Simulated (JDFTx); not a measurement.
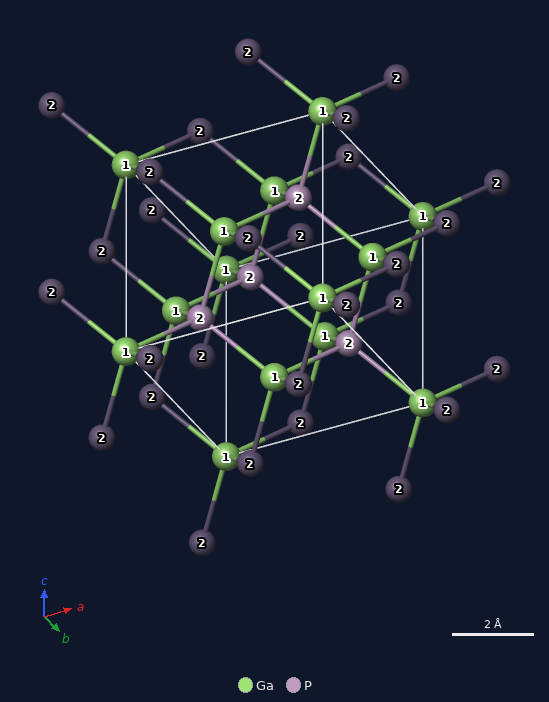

Figure 1. The structure (ball-and-stick view of the cell 4 times as large as that of the calculation, set on its symmetry axes, seen at an oblique angle; neighbours outside the cell are drawn fainter; atoms are numbered from 1 in the order of the input). An atom can appear more than once, as a periodic image. Near neighbours in the periodic cell (some may lie outside the picture): Ga has 4 P at 2.36 Å; P has 4 Ga at 2.36 Å.

## GaP: band-structure run

- system: GaP (F-43m, 2 atoms in the cell)
- method: Kohn-Sham DFT of a periodic cell, PBEsol, PseudoDojo-SR-PBEsol-0.4.1-standard, no spin polarisation (JDFTx 1.7.0 (patched build))

The structure derives from an entry of the Crystallography Open Database.

Input file
```
lattice \
    0.0000000000     2.7252500000     2.7252500000 \
    2.7252500000     0.0000000000     2.7252500000 \
    2.7252500000     2.7252500000     0.0000000000
latt-scale 1.889726124626 1.889726124626 1.889726124626
coords-type Lattice
ion Ga     0.0000000000     0.0000000000     0.0000000000 1
ion P      0.7500000000     0.7500000000     0.7500000000 1

ion-species pseudo/Ga.upf
ion-species pseudo/P.upf
elec-cutoff 40 320
elec-ex-corr gga-PBEsol
elec-smearing Fermi 0.0018374661
elec-n-bands 15
electronic-minimize nIterations 30 energyDiffThreshold 1e-06
davidson-band-ratio 1.3
forces-output-coords Cartesian
include path.kpoints
symmetries none
fix-electron-density run.$VAR

dump-name bands.$VAR
dump End Ecomponents EigStats BandEigs Kpoints Forces
```

File path.kpoints
```
kpoint +0.0000000000 +0.0000000000 +0.0000000000 0.020000000000
kpoint +0.0714285714 +0.0000000000 +0.0714285714 0.020000000000
kpoint +0.1428571429 +0.0000000000 +0.1428571429 0.020000000000
kpoint +0.2142857143 +0.0000000000 +0.2142857143 0.020000000000
kpoint +0.2857142857 +0.0000000000 +0.2857142857 0.020000000000
kpoint +0.3571428571 +0.0000000000 +0.3571428571 0.020000000000
kpoint +0.4285714286 +0.0000000000 +0.4285714286 0.020000000000
kpoint +0.5000000000 +0.0000000000 +0.5000000000 0.020000000000
kpoint +0.5000000000 +0.0833333333 +0.5833333333 0.020000000000
kpoint +0.5000000000 +0.1666666667 +0.6666666667 0.020000000000
kpoint +0.5000000000 +0.2500000000 +0.7500000000 0.020000000000
kpoint +0.4375000000 +0.3125000000 +0.7500000000 0.020000000000
kpoint +0.3750000000 +0.3750000000 +0.7500000000 0.020000000000
kpoint +0.3281250000 +0.3281250000 +0.6562500000 0.020000000000
kpoint +0.2812500000 +0.2812500000 +0.5625000000 0.020000000000
kpoint +0.2343750000 +0.2343750000 +0.4687500000 0.020000000000
kpoint +0.1875000000 +0.1875000000 +0.3750000000 0.020000000000
kpoint +0.1406250000 +0.1406250000 +0.2812500000 0.020000000000
kpoint +0.0937500000 +0.0937500000 +0.1875000000 0.020000000000
kpoint +0.0468750000 +0.0468750000 +0.0937500000 0.020000000000
kpoint +0.0000000000 +0.0000000000 +0.0000000000 0.020000000000
kpoint +0.0833333333 +0.0833333333 +0.0833333333 0.020000000000
kpoint +0.1666666667 +0.1666666667 +0.1666666667 0.020000000000
kpoint +0.2500000000 +0.2500000000 +0.2500000000 0.020000000000
kpoint +0.3333333333 +0.3333333333 +0.3333333333 0.020000000000
kpoint +0.4166666667 +0.4166666667 +0.4166666667 0.020000000000
kpoint +0.5000000000 +0.5000000000 +0.5000000000 0.020000000000
kpoint +0.5250000000 +0.4500000000 +0.5250000000 0.020000000000
kpoint +0.5500000000 +0.4000000000 +0.5500000000 0.020000000000
kpoint +0.5750000000 +0.3500000000 +0.5750000000 0.020000000000
kpoint +0.6000000000 +0.3000000000 +0.6000000000 0.020000000000
kpoint +0.6250000000 +0.2500000000 +0.6250000000 0.020000000000
kpoint +0.5625000000 +0.2500000000 +0.6875000000 0.020000000000
kpoint +0.5000000000 +0.2500000000 +0.7500000000 0.020000000000
kpoint +0.5000000000 +0.2916666667 +0.7083333333 0.020000000000
kpoint +0.5000000000 +0.3333333333 +0.6666666667 0.020000000000
kpoint +0.5000000000 +0.3750000000 +0.6250000000 0.020000000000
kpoint +0.5000000000 +0.4166666667 +0.5833333333 0.020000000000
kpoint +0.5000000000 +0.4583333333 +0.5416666667 0.020000000000
kpoint +0.5000000000 +0.5000000000 +0.5000000000 0.020000000000
kpoint +0.4791666667 +0.4791666667 +0.5416666667 0.020000000000
kpoint +0.4583333333 +0.4583333333 +0.5833333333 0.020000000000
kpoint +0.4375000000 +0.4375000000 +0.6250000000 0.020000000000
kpoint +0.4166666667 +0.4166666667 +0.6666666667 0.020000000000
kpoint +0.3958333333 +0.3958333333 +0.7083333333 0.020000000000
kpoint +0.3750000000 +0.3750000000 +0.7500000000 0.020000000000
kpoint +0.6250000000 +0.2500000000 +0.6250000000 0.020000000000
kpoint +0.5833333333 +0.1666666667 +0.5833333333 0.020000000000
kpoint +0.5416666667 +0.0833333333 +0.5416666667 0.020000000000
kpoint +0.5000000000 +0.0000000000 +0.5000000000 0.020000000000
```

Run on 1 thread of Intel Xeon (Granite Rapids), 32 GiB of memory available, shared host.

Launched with:
```bash
jdftx -c 1 -i bands.in -o bands.out
```

The program's output
```
*************** JDFTx 1.7.0 (patched build) ***************

Input parsed successfully to the following command list (including defaults):
[... the input with its defaults ...]

---------- Initializing the Grid ----------
R =
[            0      5.14998      5.14998  ]
[      5.14998            0      5.14998  ]
[      5.14998      5.14998            0  ]
unit cell volume = 273.178
G =
[  -0.610021   0.610021   0.610021  ]
[   0.610021  -0.610021   0.610021  ]
[   0.610021   0.610021  -0.610021  ]
Minimum fftbox size, Smin = [  60  60  60  ]
Chosen fftbox size, S = [  60  60  60  ]

---------- Initializing tighter grid for wavefunction operations ----------
R =
[            0      5.14998      5.14998  ]
[      5.14998            0      5.14998  ]
[      5.14998      5.14998            0  ]
unit cell volume = 273.178
G =
[  -0.610021   0.610021   0.610021  ]
[   0.610021  -0.610021   0.610021  ]
[   0.610021   0.610021  -0.610021  ]
Minimum fftbox size, Smin = [  44  44  44  ]
Chosen fftbox size, S = [  48  48  48  ]

---------- Exchange Correlation functional ----------
Initalized PBEsol GGA exchange.
Initalized PBEsol GGA correlation.

---------- Setting up pseudopotentials ----------
Width of ionic core gaussian charges (only for fluid interactions / plotting) set to 0

Reading pseudopotential file 'pseudo/Ga.upf':
  'Ga' pseudopotential, 'PBESOL' functional
  Generated using ONCVPSP code by D. R. Hamann
  13 valence electrons, 3 orbitals, 6 projectors, 1001 radial grid points, with lMax = 2
    3D    l: 2   occupation: 10.0   eigenvalue: -0.704192
    4S    l: 0   occupation:  2.0   eigenvalue: -0.329374
    4P    l: 1   occupation:  1.0   eigenvalue: -0.094479
  Core radius for overlap checks: 1.84 bohrs.

Reading pseudopotential file 'pseudo/P.upf':
  'P' pseudopotential, 'PBESOL' functional
  Generated using ONCVPSP code by D. R. Hamann
  5 valence electrons, 2 orbitals, 6 projectors, 1001 radial grid points, with lMax = 2
    3S    l: 0   occupation:  2.0   eigenvalue: -0.511448
    3P    l: 1   occupation:  3.0   eigenvalue: -0.201377
  Core radius for overlap checks: 1.66 bohrs.

Initialized 2 species with 2 total atoms.

Folded 50 k-points by 1x1x1 to 50 k-points.

---------- Setting up k-points, bands, fillings ----------
No reducable k-points.
Computing the number of bands and number of electrons
Calculating initial fillings.
nElectrons:  18.000000   nBands: 15   nStates: 50

----- Setting up reduced wavefunction bases (one per k-point) -----
average nbasis = 3298.780 , ideal nbasis = 3300.879

---------- Setting up ewald sum ----------
Optimum gaussian width for ewald sums = 2.339030 bohr.
Real space sum over 1331 unit cells with max indices [  5  5  5  ]
Reciprocal space sum over 2197 terms with max indices [  6  6  6  ]

---------- Allocating electronic variables ----------
Reading n from file 'run.n' ... done
Initializing wave functions:  linear combination of atomic orbitals
Note: number of bands (15) exceeds available atomic orbitals (13)

----------- Band structure minimization -------------
Minimization will be done independently for each quantum number.

---- Minimization of quantum number:     0  [ +0.0000000 +0.0000000 +0.0000000 ]  0.040000000 ----
BandDavidson: Iter:   0  Eband: +0.115259314637407
BandDavidson: Iter:   1  Eband: +0.092515789335907  dEband: -2.274353e-02
BandDavidson: Iter:   2  Eband: +0.088548098215535  dEband: -3.967691e-03
BandDavidson: Iter:   3  Eband: +0.087294110664266  dEband: -1.253988e-03
[... 707 lines of inner loops ...]
BandDavidson: Iter:  11  Eband: +0.097067788412710  dEband: -1.221596e-06
BandDavidson: Iter:  12  Eband: +0.097067235758368  dEband: -5.526543e-07
BandDavidson: Converged (dEband<1.000000e-06)
	FillingsUpdate:  mu: +0.304429546  nElectrons: 18.000000

Dumping 'bands.eigStats' ...
	eMin: -0.263552 at state 7 ( [ +0.500000 +0.000000 +0.500000 ] spin 0 )
	HOMO: +0.276396 at state 20 ( [ +0.000000 +0.000000 +0.000000 ] spin 0 )
	mu  : +0.304430
	LUMO: +0.330358 at state 6 ( [ +0.428571 +0.000000 +0.428571 ] spin 0 )
	eMax: +0.729900 at state 35 ( [ +0.500000 +0.333333 -0.333333 ] spin 0 )
	HOMO-LUMO gap: +0.053962
	Optical gap  : +0.063788 at state 20 ( [ +0.000000 +0.000000 +0.000000 ] spin 0 )
Done!
```

Summary

- outcome: converged
- space group (tolerance 0.01 Å): F-43m (216)
- electrons treated: 18
- gap on the band path: 1.47 eV
- wall time: 22 s
- peak memory: 0.11 GiB
